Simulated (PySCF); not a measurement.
# C2H6Si (SMILES [H][Si]([H])([H])C=C) at PBE/aug-cc-pVDZ

What is the vertical ionisation energy of C2H6Si at PBE/aug-cc-pVDZ? The job is set up through a Python script.

Program for the calculation: PySCF 2.14.0.

## (1) Starting point

C2H6Si: 9 atoms, total charge 0, spin state singlet. As SMILES, `[H][Si]([H])([H])C=C`. Geometry: relaxed at GFN2-xTB.

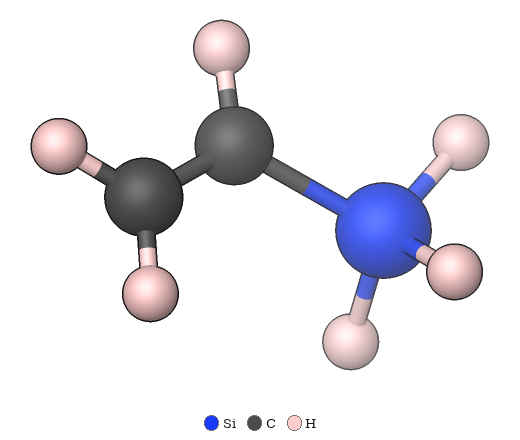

Viewed from a chosen angle; silicon blue, carbon dark grey, hydrogen pink.

## (2) The energy at PBE/aug-cc-pVDZ

File input.xyz:

```xyz
9
C2H6Si
Si    -0.176760     0.316070    -1.261420
C     -0.191950     0.308490     0.622900
C      0.365850    -0.631300     1.369960
H     -0.690650     1.127900     1.127610
H      0.875990    -1.474390     0.930930
H      0.342230    -0.611560     2.450050
H      1.205630     0.321280    -1.746530
H     -0.869240     1.519950    -1.725950
H     -0.861100    -0.876430    -1.767560
```

File run.py:

```python
# Si(vinyl)H3
from pyscf import gto, dft

mol = gto.Mole()
mol.atom = 'input.xyz'
mol.spin = 0
mol.verbose = 4
mol.max_memory = 1860
mol.basis = 'aug-cc-pvdz'
mol.build()

calc0 = dft.RKS(mol, xc='pbe')
calc0.grids.level = 6
calc0.conv_tol = 1e-10
calc0.kernel()
if not calc0.converged:
    calc0 = calc0.newton().run(calc0.mo_coeff, calc0.mo_occ)

e_final = calc0.e_tot
print(f'total energy: {e_final:.8f} hartree')
```

On the command line:

```sh
$ OMP_NUM_THREADS=1 python run.py
```

Log:

```text
PySCF version 2.14.0

[INPUT] num. atoms = 9
[INPUT] num. electrons = 32
[INPUT] charge = 0
[INPUT] spin (= nelec alpha-beta = 2S) = 0
[INPUT] symmetry False subgroup None
[INPUT] Mole.unit = angstrom
[INPUT] Symbol           X                Y                Z      unit          X                Y                Z       unit  Magmom
[INPUT]  1 Si    -0.176760000000   0.316070000000  -1.261420000000 AA   -0.334027989778   0.597285736191  -2.383738328049 Bohr   0.0
[INPUT]  2 C     -0.191950000000   0.308490000000   0.622900000000 AA   -0.362732929610   0.582961612167   1.177110402992 Bohr   0.0
[INPUT]  3 C      0.365850000000  -0.631300000000   1.369960000000 AA    0.691356302672  -1.192984102438   2.588849201609 Bohr   0.0
[INPUT]  4 H     -0.690650000000   1.127900000000   1.127610000000 AA   -1.305139347931   2.131422095897   2.130874075321 Bohr   0.0
[INPUT]  5 H      0.875990000000  -1.474390000000   0.930930000000 AA    1.655381187858  -2.786193300797   1.759202741141 Bohr   0.0
[INPUT]  6 H      0.342230000000  -0.611560000000   2.450050000000 AA    0.646720971610  -1.155680908739   4.629923491491 Bohr   0.0
[INPUT]  7 H      1.205630000000   0.321280000000  -1.746530000000 AA    2.278310507559   0.607131209300  -3.300463368337 Bohr   0.0
[INPUT]  8 H     -0.869240000000   1.519950000000  -1.725950000000 AA   -1.642625536517   2.872289223033  -3.261572804693 Bohr   0.0
[INPUT]  9 H     -0.861100000000  -0.876430000000  -1.767560000000 AA   -1.627243165863  -1.656212667353  -3.340204308736 Bohr   0.0

nuclear repulsion = 98.1461120885141
number of shells = 54
number of NR pGTOs = 186
number of NR cGTOs = 127
basis = aug-cc-pvdz
ecp = {}

******** <class 'pyscf.dft.rks.RKS'> ********
method = RKS
initial guess = minao
damping factor = 0
level_shift factor = 0
DIIS = <class 'pyscf.scf.diis.CDIIS'>
diis_start_cycle = 1
diis_space = 8
diis_damp = 0
SCF conv_tol = 1e-10
SCF conv_tol_grad = None
SCF max_cycles = 50
direct_scf = True
direct_scf_tol = 1e-13
XC library pyscf.dft.libxc version 7.0.0
    S. Lehtola, C. Steigemann, M. J.T. Oliveira, and M. A.L. Marques.,  SoftwareX 7, 1–5 (2018)
XC functionals = pbe
    J. P. Perdew, K. Burke, and M. Ernzerhof.,  Phys. Rev. Lett. 77, 3865 (1996)
    J. P. Perdew, K. Burke, and M. Ernzerhof.,  Phys. Rev. Lett. 78, 1396 (1997)
    J. P. Perdew, K. Burke, and M. Ernzerhof.,  Phys. Rev. Lett. 77, 3865 (1996)
    J. P. Perdew, K. Burke, and M. Ernzerhof.,  Phys. Rev. Lett. 78, 1396 (1997)
radial grids:
    Treutler-Ahlrichs [JCP 102, 346 (1995); DOI:10.1063/1.469408] (M4) radial grids

becke partition: Becke, JCP 88, 2547 (1988); DOI:10.1063/1.454033
pruning grids: <function nwchem_prune>
grids dens level: 6
symmetrized grids: False
atomic radii adjust function: <function treutler_atomic_radii_adjust>
small_rho_cutoff = 0
Set gradient conv threshold to 1e-05
Initial guess from minao.
tot grids = 398512
init E= -368.990277397286
  HOMO = -0.322332042210688  LUMO = -0.118816163929583  gap/eV = 5.53795
cycle= 1 E= -368.960717272393  delta_E= 0.0296  |g|= 0.389  |ddm|= 6.65
  HOMO = -0.16438030120599  LUMO = -0.00618744368016769  gap/eV = 4.30465
cycle= 2 E= -368.896021205772  delta_E= 0.0647  |g|= 0.605  |ddm|= 2.32
  HOMO = -0.252292611384515  LUMO = -0.0606966129354074  gap/eV = 5.21359
cycle= 3 E= -369.004836296136  delta_E= -0.109  |g|= 0.0597  |ddm|= 1.37
  HOMO = -0.251349127271116  LUMO = -0.0590327809181415  gap/eV = 5.23319
cycle= 4 E= -369.005251026658  delta_E= -0.000415  |g|= 0.0521  |ddm|= 0.185
  HOMO = -0.25004853250774  LUMO = -0.0581967997750152  gap/eV = 5.22055
cycle= 5 E= -369.006001632922  delta_E= -0.000751  |g|= 0.00785  |ddm|= 0.0686
  HOMO = -0.250327967774713  LUMO = -0.0585344215166481  gap/eV = 5.21897
cycle= 6 E= -369.006025190484  delta_E= -2.36e-05  |g|= 0.000722  |ddm|= 0.0165
  HOMO = -0.250265245190389  LUMO = -0.0584547498134667  gap/eV = 5.21943
cycle= 7 E= -369.006025408368  delta_E= -2.18e-07  |g|= 0.000107  |ddm|= 0.00215
  HOMO = -0.250263642896114  LUMO = -0.0584531088366309  gap/eV = 5.21943
cycle= 8 E= -369.006025412326  delta_E= -3.96e-09  |g|= 3.07e-05  |ddm|= 0.000443
  HOMO = -0.250266835586362  LUMO = -0.0584567354864411  gap/eV = 5.21942
cycle= 9 E= -369.006025412683  delta_E= -3.57e-10  |g|= 6.65e-06  |ddm|= 8.38e-05
  HOMO = -0.250267623626922  LUMO = -0.058457156152373  gap/eV = 5.21943
cycle= 10 E= -369.006025412702  delta_E= -1.89e-11  |g|= 1.32e-06  |ddm|= 1.83e-05
  HOMO = -0.250267315612955  LUMO = -0.0584569112885363  gap/eV = 5.21943
Extra cycle  E= -369.006025412702  delta_E= -4.55e-13  |g|= 1.32e-06  |ddm|= 7.34e-06
converged SCF energy = -369.006025412702
total energy: -369.00602541 hartree
```

It took 39 s on 1 thread of Arm Neoverse V1, shared host; peak memory 0.73 GiB.

## (3) The doublet cation, same level

File geometry.xyz:

```xyz
9

Si    -0.176760     0.316070    -1.261420
C     -0.191950     0.308490     0.622900
C      0.365850    -0.631300     1.369960
H     -0.690650     1.127900     1.127610
H      0.875990    -1.474390     0.930930
H      0.342230    -0.611560     2.450050
H      1.205630     0.321280    -1.746530
H     -0.869240     1.519950    -1.725950
H     -0.861100    -0.876430    -1.767560
```

File input.py:

```python
from pyscf import gto, dft

mol = gto.Mole()
mol.atom = 'geometry.xyz'
mol.max_memory = 1860
mol.verbose = 3
mol.charge = 1
mol.basis = 'aug-cc-pvdz'
mol.spin = 1
mol.build()

mf = dft.UKS(mol)
mf.xc = 'pbe'
mf.grids.level = 6
mf.conv_tol = 1e-10
mf.kernel()
if not mf.converged:
    mf = mf.newton().run(mf.mo_coeff, mf.mo_occ)

etot = mf.e_tot
print('E = %.10f Eh' % etot)
```

On the command line:

```sh
$ OMP_NUM_THREADS=1 python input.py
```

Log:

```text
WARN: HOMO -0.322332042210688 >= LUMO -0.322332042210687

converged SCF energy = -368.638212652207  <S^2> = 0.75281187  2S+1 = 2.0028099
E = -368.6382126522 Eh
```

Wall time 86 s (1 thread of Arm Neoverse V1, shared host); peak memory 0.75 GiB.

## (4) Summary of results

Level: PBE/aug-cc-pVDZ.

```
                                          quantity          value
                      singlet C2H6Si: total energy  -369.00603 Eh
                     singlet C2H6Si: dipole moment         0.55 D
                       singlet C2H6Si: HOMO energy       -6.81 eV
                       singlet C2H6Si: LUMO energy       -1.59 eV
                     singlet C2H6Si: HOMO–LUMO gap        5.22 eV
                      doublet cation: total energy  -368.63821 Eh
doublet cation: HOMO energy (highest over α and β)      -13.79 eV
 doublet cation: LUMO energy (lowest over α and β)      -13.15 eV
                              doublet cation: ⟨S²⟩          0.753
vertical ionisation energy (to the doublet cation)      10.009 eV
```

Removing an electron at fixed nuclei costs 10.01 eV (966 kJ/mol). −ε(HOMO) before ionisation, 6.81 eV, is 3.20 eV below this ionisation energy. Mulliken charges (singlet C2H6Si) run from -1.00 on Si1 to +0.80 on C3; in a basis this large or diffuse they mean little.
